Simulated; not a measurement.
# Bands by layer and vacuum level of the (100) face of rock-salt LiF (16-atom slab), part 2 of 3

How far below the vacuum do the levels of the (100) face of rock-salt LiF (16-atom slab) lie, and where along the normal do they sit?

DFT, PBEsol, plane-wave PAW, scalar-relativistic; PAW set soft_1.

So far, gap on the k-mesh (eV): step 2 (relaxation) 6.98.

### 3. Layer-resolved bands, DOS and potential

The main run: bands along the zone's path, each state's share in the top and middle regions, the DOS and the planar potential.

Input file input.yaml:

```yaml
crystal:
  lattice:
    - [2.8482261146, 0.0, 0.0]
    - [-2.8482261146, 2.8482261146, 0.0]
    - [0.0, 0.0, 30.098]
  atoms:
    - { symbol: F, position: [1.0, 0.5, 0.7331731181] }
    - { symbol: Li, position: [1.0, 1.0, 0.7310071908] }
    - { symbol: F, position: [1.0, 1.0, 0.6660999973] }
    - { symbol: Li, position: [1.0, 0.5, 0.666515708] }
    - { symbol: F, position: [1.0, 0.5, 0.5998632354] }
    - { symbol: Li, position: [1.0, 1.0, 0.599789906] }
    - { symbol: F, position: [1.0, 1.0, 0.533457373] }
    - { symbol: Li, position: [1.0, 0.5, 0.533457373] }
    - { symbol: F, position: [1.0, 0.5, 0.466542627] }
    - { symbol: Li, position: [1.0, 1.0, 0.466542627] }
    - { symbol: F, position: [1.0, 1.0, 0.4001367646] }
    - { symbol: Li, position: [1.0, 0.5, 0.400210094] }
    - { symbol: F, position: [1.0, 0.5, 0.3339000027] }
    - { symbol: Li, position: [1.0, 1.0, 0.333484292] }
    - { symbol: F, position: [1.0, 1.0, 0.2668268819] }
    - { symbol: Li, position: [1.0, 0.5, 0.2689928092] }
kpoints:
  mp_grid: { grid: [12, 12, 1] }
scf:
  occupations: { method: fermi_dirac, width: 0.02 }
  n_extra_bands: 13
hamiltonian:
  xc: pbesol
  pseudopotentials: { kind: paw, paw: { folder: soft_1 }, xc_functional: pbe }
output:
  forces: true
  write_potential: true
  volumetric_format: []
  dos:
    projected: true
    de: 0.05
    e_range: [-30, 12]
    method: { smearing: { sigma: 0.12, scheme: gaussian } }
  eigenstates:
    kpoints:
      - [0.5, 0.0, 0.0]
      - [0.45, 0.0, 0.0]
      - [0.4, 0.0, 0.0]
      - [0.35, 0.0, 0.0]
      - [0.3, 0.0, 0.0]
      - [0.25, 0.0, 0.0]
      # [... 22 more points ...]
      - [0.07142857, 0.07142857, 0.0]
      - [0.03571429, 0.03571429, 0.0]
    e_range: [-8.0, 6.0]
    unfold:
      supercell_matrix: [[1, 0, 0], [0, 1, 0], [0, 0, 1]]
      layers:
        axis: 3
        edges: [0.133927, 0.367019, 0.399807, 0.600193, 0.63298, 0.866071]
```

Run with:

```console
$ dft run input.yaml --threads 4 --pin off --max-ram 11264MiB --backend cpu --events-out ev --progress --plain --runs-dir out
```

Numbers of over 12 decimals in the logs are rounded to 6 here.

What it wrote:

```text
[...]
Crystal: 16 atoms, lattice volume = 244.167 Å³
Basis set: ecut = 420 eV, 4809 PW (Γ), exchange–correlation on 40×54×432 points (8 copies of the dense FFT grid, shifted against one another)
Bands: 53, of which v1, the nominal top of the filled ones, is band 40 counted from 1 (39 counted from 0)
Symmetry: 16 space group operations
[...]
k-points: 28 of 144
[...]
SCF iter   1: F=—  HF=-8056.269057 eV  |F-HF|=—  |Δ(HF+E_count)|=         —  Δρ=7.37e-2  dr2=1.33e1  ethr=3.10e-3  ⟨swp⟩=11.7  Hψ=8305  notcnv=0  defer=12
[...]
SCF iter   9: F=-8052.118185 eV  HF=-8052.118185 eV  |F-HF|=3.29e-9  |Δ(HF+E_count)|=   1.63e-7  Δρ=2.07e-6  dr2=6.40e-9  ethr=1.25e-10  ⟨swp⟩=23.6  Hψ=14429  notcnv=0
SCF 1 converged in 9 iterations: F = -8052.118185 eV  dr2 = 6.40e-9
[...]
NSCF: frozen V_eff on 30 k-points
[...]
SCF converged after 9 iterations
Free energy (F): -8052.118185 eV
[...]
Internal energy: -8052.118185 eV  (E = F + TS)
E sigma→0 (E₀):  -8052.118185 eV
Fermi energy:    0.462565 eV
[...]
--- Forces (eV/Å), atoms counted from 1 ---
  atom   1  F      0.00000000    -0.00000000    -0.00288277
  atom   2  Li     0.00000000     0.00000000    -0.00297989
  atom   3  F      0.00000000     0.00000000    -0.00238137
  atom   4  Li     0.00000000     0.00000000     0.00004194
  atom   5  F      0.00000000     0.00000000    -0.00052104
  atom   6  Li     0.00000000    -0.00000000     0.00000414
  atom   7  F      0.00000000     0.00000000    -0.03327083
  atom   8  Li     0.00000000     0.00000000    -0.01342239
  atom   9  F      0.00000000     0.00000000     0.03327083
  atom  10  Li     0.00000000     0.00000000     0.01342239
  atom  11  F      0.00000000     0.00000000     0.00052104
  atom  12  Li     0.00000000    -0.00000000    -0.00000414
  atom  13  F      0.00000000     0.00000000     0.00238137
  atom  14  Li    -0.00000000     0.00000000    -0.00004194
  atom  15  F      0.00000000    -0.00000000     0.00288277
  atom  16  Li     0.00000000     0.00000000     0.00297989
  max |Σ_I F_I| component: 1.30e-18 eV/Å
--- Band table (eV; the first three rows and the last of 28) ---
  k-point 0: bands = [... 36 lower, -3.1682, -3.1682, -3.1453, -3.1453, 3.9297, 3.9566, 4.9445, 5.7333, ... 9 higher]
  k-point 1: bands = [... 36 lower, -3.2285, -3.1766, -3.1598, -3.1401, 4.0543, 4.0808, 5.0727, 5.8621, ... 9 higher]
  k-point 2: bands = [... 36 lower, -3.2581, -3.2256, -3.1375, -3.1258, 4.4207, 4.4456, 5.4538, 6.2401, ... 9 higher]
  k-point 27: bands = [... 36 lower, -4.0302, -4.0302, -3.4481, -3.4481, 11.4459, 11.4459, 11.4780, 11.4780, ... 9 higher]
```

It took 13 s on 4 threads of Arm Neoverse V2, shared host; peak memory 0.81 GiB.

In the SCF lines HF is the Harris–Foulkes energy and dr2 the Hartree energy of the density residual, in eV; the loop may stop once dr2 is under the threshold and the program's other checks hold. Hψ counts applications of the Hamiltonian.

Numbers from this step:

| Item | Value |
| --- | --- |
| free energy | -8052.1182 eV |
| Fermi energy | 0.4626 eV |
| zero of energy | valence-band maximum |
| share of occupied states in no projected shell | 0.0073 of the occupied states in the window |
| ionisation potential, upper face | 7.682 eV |
| upper vacuum level less the lowest empty level (Kohn–Sham affinity) | 0.7025 eV |
| ionisation potential, lower face | 7.682 eV |

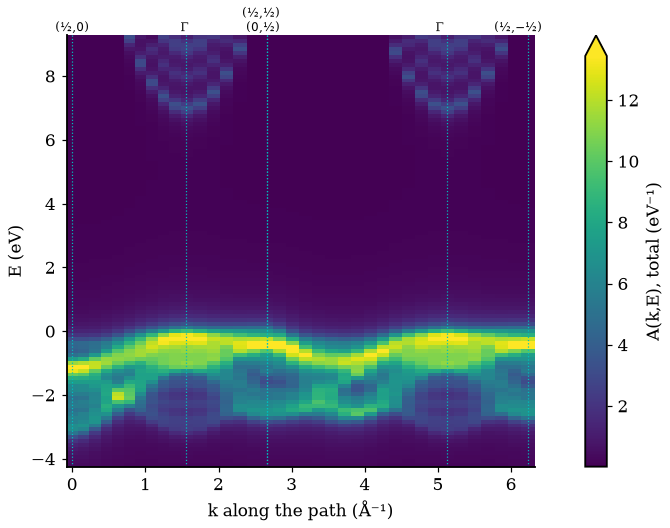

A(k,E), total over k along the path and E. Zero: valence-band maximum.

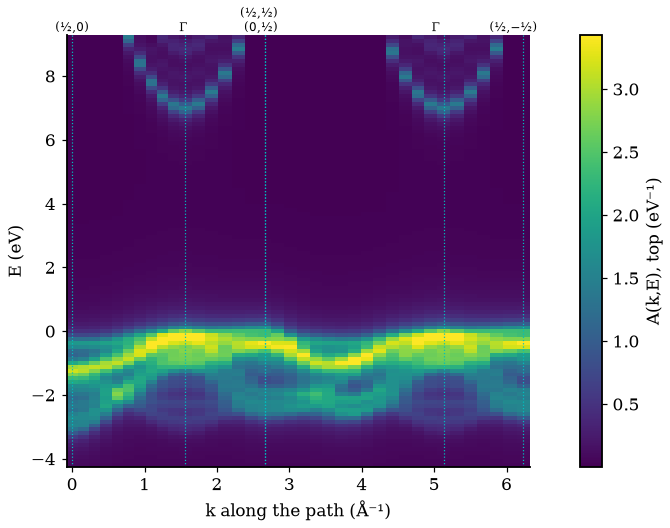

A(k,E), top over k along the path and E. Zero: valence-band maximum.

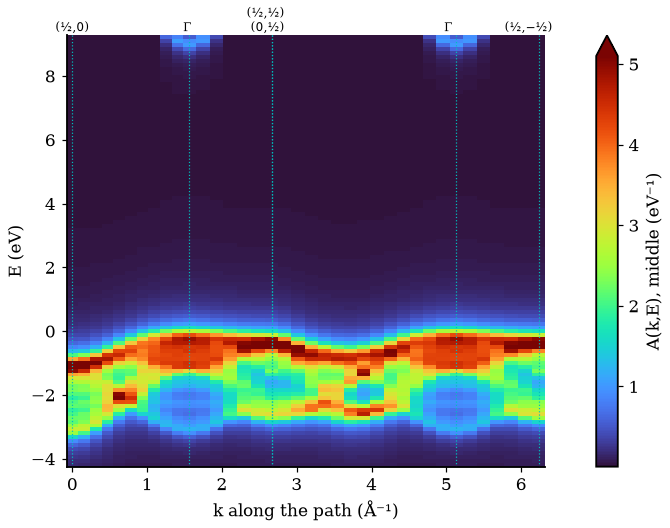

A(k,E), middle over k along the path and E. Zero: valence-band maximum.

Peaks of A(k,E) at the labelled points: for each region the eleven nearest the zero at most, each over 6 % of that point's highest, and the highest may be left out; weight and spread sum the levels within three half widths or 0.3 eV, so near peaks share levels. Peaks of the spectral function, the first 40 of 69 rows:

```
point  weight on  E (eV)  A (1/eV)  weight near the peak  rms spread of levels (eV)
(½,0)      total   -3.01     6.678                     6                      0.196
(½,0)      total   -2.69     5.951                     8                      0.323
(½,0)      total   -2.31      5.66                     6                      0.318
(½,0)      total   -1.85      6.28                     8                      0.368
(½,0)      total   -1.15     14.13                    12                      0.189
(½,0)      total   -0.43     4.604                     4                      0.291
(½,0)        top   -2.95     1.542                 1.392                      0.183
(½,0)        top   -2.69     1.628                 1.866                      0.294
(½,0)        top   -2.31     1.393                 1.525                      0.319
(½,0)        top   -1.21     3.207                 2.714                      0.178
(½,0)        top   -0.41     1.848                 1.086                      0.163
(½,0)     middle   -3.11     2.858                 2.485                      0.204
(½,0)     middle   -2.69     2.224                 3.294                       0.34
(½,0)     middle   -2.31     2.208                 2.278                      0.313
(½,0)     middle   -1.87     2.306                 2.555                      0.349
(½,0)     middle   -1.09     6.078                  5.03                      0.187
    Γ      total   -3.05     2.433                     2                      0.158
    Γ      total   -2.79     2.611                     3                      0.336
    Γ      total   -2.27     2.569                     3                      0.447
    Γ      total   -1.03     11.25                    10                      0.193
    Γ      total   -0.21     13.95                    13                      0.205
    Γ      total    6.99      3.29                     2                      0.013
    Γ      total    7.99     1.889                     1                          0
    Γ      total    8.85     2.533                     2                      0.114
    Γ        top   -2.77     0.642                 0.697                      0.311
    Γ        top   -2.27     0.719                 0.824                      0.432
    Γ        top   -0.65     2.791                 5.066                      0.371
    Γ        top   -0.17     3.909                   3.5                       0.21
    Γ        top    6.99     1.387                 0.865                      0.013
    Γ        top    8.81     0.386                 0.279                       0.11
    Γ     middle   -3.07     1.226                 0.867                      0.144
    Γ     middle   -2.27     0.952                 0.999                      0.434
    Γ     middle   -1.07     4.589                  4.18                        0.2
    Γ     middle   -0.63     4.444                 7.457                      0.368
    Γ     middle   -0.27     4.922                 5.312                      0.254
    Γ     middle    9.01     1.052                 0.662                      0.025
(0,½)      total   -2.53     7.067                     6                      0.168
(0,½)      total   -1.93     5.318                     6                      0.245
(0,½)      total   -1.23      5.47                     4                      0.182
(0,½)      total   -0.39     15.52                    14                       0.25
```

The DOS has structure finer than the step of the table below, so its rows give means over 2.5 eV, whole bins alone (the curve runs from -21.8 to 12.4 eV). Peaks (eV: height): total -19.46: 26.6, -2.46: 17.3, -0.36: 28.5, 11.14: 7.70; F 2p -2.46: 16.1, -0.36: 28.3; Li 2s 10.04: 1.92, 10.64: 2.46, 11.14: 2.95, 11.84: 2.27; Li 2p* 9.34: 1.14, 10.04: 1.99, 11.14: 4.15, 12.24: 4.63; F 2s -19.46: 25.8.

* holds the states left over by the projection beside any projected weight of its own. DOS against E, zero at the valence-band maximum; means over each step; values in states/eV/cell:

```
E (eV)   total     F 2p   Li 2s  Li 2p*     F 2s
 -20.0    6.38  0.00398   0.358       0     6.01
 -17.5  0.0158        0  1.1e-4       0   0.0156
 -15.0       0        0       0       0        0
 -12.5       0        0       0       0        0
 -10.0       0        0       0       0        0
  -7.5       0        0       0       0        0
  -5.0       0        0       0       0        0
  -2.5    8.00     7.54   0.332  0.0976   0.0311
   0.0    11.2     11.0  0.0667  0.0881  0.00949
   2.5       0        0       0       0        0
   5.0       0        0       0       0        0
   7.5   0.617   0.0135   0.311   0.264   0.0282
  10.0    3.37    0.116    1.40    1.66    0.199
```

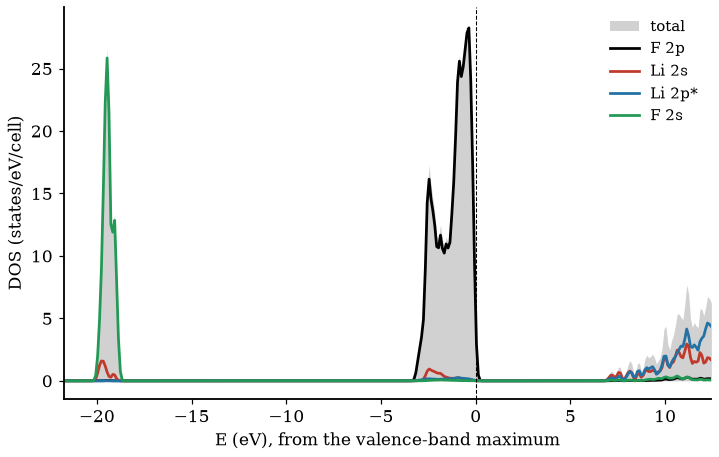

DOS against E.

Sums over each group's atoms; a table of it gives point samples, which can step over narrow peaks. DOS of the group against E, zero at the valence-band maximum; 7 of 15 lines; values in states/eV:

```
E (eV)  other layers: F 2p  middle: F 2p  layer 1: F 2p  layer 2: F 2p  layer 3: F 2p  other layers: Li 2s  middle: Li 2s
 -20.0              1.0e-4        2.5e-5         4.6e-5         1.7e-5         4.2e-5                0.200          0.166
 -17.5                   0             0              0              0              0                    0              0
 -15.0                   0             0              0              0              0                    0              0
 -12.5                   0             0              0              0              0                    0              0
 -10.0                   0             0              0              0              0                    0              0
  -7.5                   0             0              0              0              0                    0              0
  -5.0                   0             0              0              0              0                    0              0
  -2.5                5.28          4.57          0.401           2.44           2.45                0.291          0.278
   0.0                2.96         0.826           1.94          0.562          0.452              0.00418         6.4e-4
   2.5                   0             0              0              0              0                    0              0
   5.0                   0             0              0              0              0                    0              0
   7.5              0.0110             0        0.00819        0.00273         2.3e-5                0.260         4.4e-5
  10.0              0.0439        0.0312         0.0183         0.0114         0.0142                0.630          0.265
```

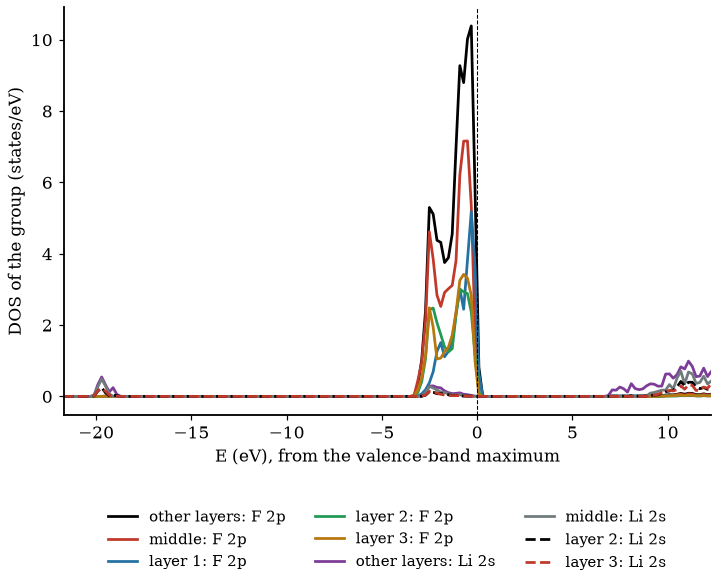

DOS of the group against E.

Simulated valence spectra by photon energy, shown to 13 eV, since a deeper line would dwarf them at some energies; the 100 % can be that line's tail at the edge; this run's widths, added to any smearing of the DOS itself: Gaussian 0.1 eV, Lorentzian 0.1 eV plus 0.05 an eV of depth. The intensity by binding energy, zero at the valence-band maximum; values in % of the maximum within 13 eV:

```
binding energy (eV)  21.2 eV  150 eV  250 eV  1486.7 eV  5950 eV
                  0     30.5    31.9    31.0       29.8     30.0
                  2     43.2    42.5    43.1       45.8     52.9
                  4     1.03    1.04    1.10       1.55     2.93
                  6    0.246   0.299   0.349      0.884     2.63
                  8    0.113   0.193   0.258      0.986     3.38
                 10   0.0650   0.186   0.279       1.35     4.86
                 12        -   0.240   0.389       2.11     7.77
```

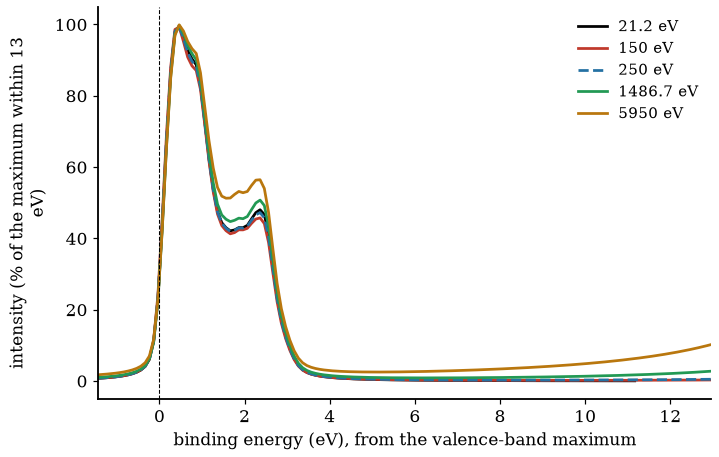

Intensity, plotted against binding energy.

Maxima picked by a test of local sharpness, so broad peaks and shoulders can be missing; peaks within 0.45 eV of a curve's cut are left out. Valence peaks, by row:

```
photon energy (eV)  binding energy (eV)  height (% of the maximum within 13 eV)  main shell  its share (%)
              21.2                2.388                                   48.07        F 2p          98.68
              21.2                0.438                                     100        F 2p          99.88
               150                19.39                                   31.45        F 2s          99.68
               150                2.338                                   45.82        F 2p          99.26
               150                0.438                                     100        F 2p          99.88
               250                19.39                                   55.27        F 2s           99.8
               250                2.338                                   47.24        F 2p          98.87
               250                0.438                                     100        F 2p          99.81
              1487                19.44                                   332.3        F 2s          99.95
              1487                2.388                                   50.75        F 2p          95.03
              1487                0.438                                     100        F 2p          98.96
              5950                19.44                                    1248        F 2s          99.97
              5950                2.338                                   56.65        F 2p          82.91
              5950                1.888                                   53.19        F 2p          77.73
              5950                0.438                                     100        F 2p          96.18
```

The planar mean, electrostatic potential oscillates, so the rows of the table below give means over windows of 1.95 Å about each position, cut where the curve ends. Its maxima inside the range that stand out by 2 % of the span (Å: eV): 9.1: 5.84, 11.0: 5.96, 13.1: 5.93, 15.0: 6.00, 17.0: 5.93, 19.1: 5.96, 21.0: 5.84. Its minima: 8.1: -6.37, 10.0: -6.59, 12.0: -6.41, 14.1: -6.53, 16.0: -6.53, 18.1: -6.41, 20.1: -6.59, 22.0: -6.37.

From the valence-band maximum. The planar mean, electrostatic potential by z; means over each step:

```
z (Å)  planar mean, electrostatic potential (eV)
 0.97                                       7.68
 2.92                                       7.68
 4.87                                       7.68
 6.82                                       5.76
 8.77                                      0.505
10.72                                      0.521
12.67                                      0.499
14.62                                      0.526
16.57                                      0.433
18.52                                      0.423
20.47                                      0.312
22.42                                      0.920
24.38                                       7.65
26.32                                       7.68
28.27                                       7.68
```

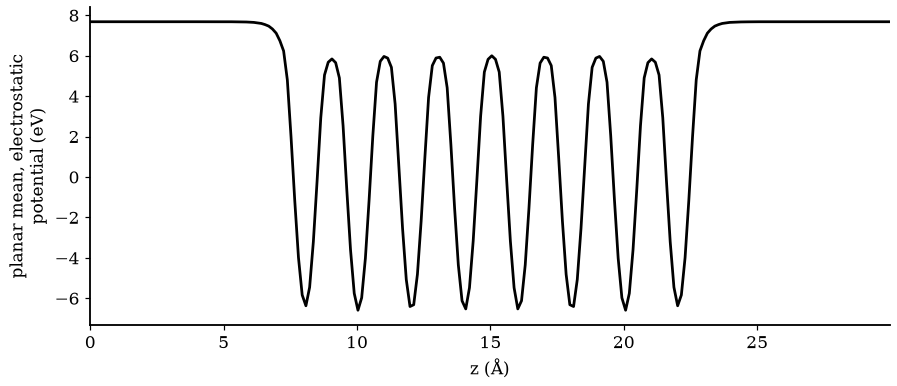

Planar mean, electrostatic potential against z.

The intensity has structure finer than the step of the table below, so its rows give means over 2 eV, whole bins alone (the curve runs from -21.8 to 1.44 eV). Peaks (eV: height): F K -0.7: 99.9; F K, E along x -0.8: 97.9; F K, E along y -0.8: 97.9; F K, E along z -0.6: 104.

Shapes are the site's partial DOS without matrix elements, which overweights lines from ligand s bands. Table of intensity by emission energy less the core level's binding energy, zero at the valence-band maximum; means over each step; values in % of the unpolarised maximum:

```
emission energy less the core level's binding energy (eV)     F K  F K, E along x  F K, E along y  F K, E along z
                                                      -20  0.0422          0.0416          0.0416          0.0435
                                                      -18  0.0433          0.0430          0.0430          0.0438
                                                      -16  0.0481          0.0483          0.0483          0.0478
                                                      -14  0.0640          0.0643          0.0643          0.0634
                                                      -12  0.0908          0.0913          0.0913          0.0899
                                                      -10   0.140           0.141           0.141           0.138
                                                       -8   0.245           0.247           0.247           0.241
                                                       -6   0.557           0.562           0.562           0.547
                                                       -4    5.00            5.09            5.09            4.83
                                                       -2    55.0            56.1            56.1            52.9
                                                        0    52.4            51.1            51.1            54.9
```

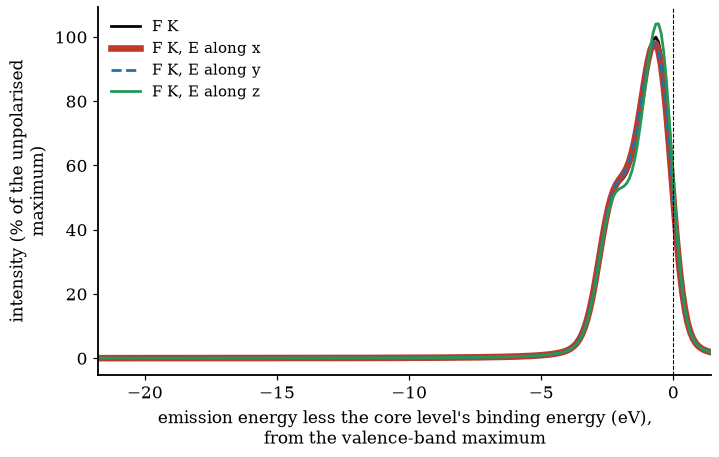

Intensity against emission energy less the core level's binding energy.

[end of part 2 of 3]

[Logs are printed without paths, hosts, clocks, repeated set-up lines and the standing remarks that a program may print on its own settings, such as how far it seeks lower states.]

[Hosts, paths, dates, database ids (printed as entryN), source tags and the programs' standing remarks are cut or masked in the printed files.]

[Maps of the electrostatic potential energy from the program leave out the sawtooth potential of an applied field or a dipole correction, so their vacuum need not be flat; work functions include it.]
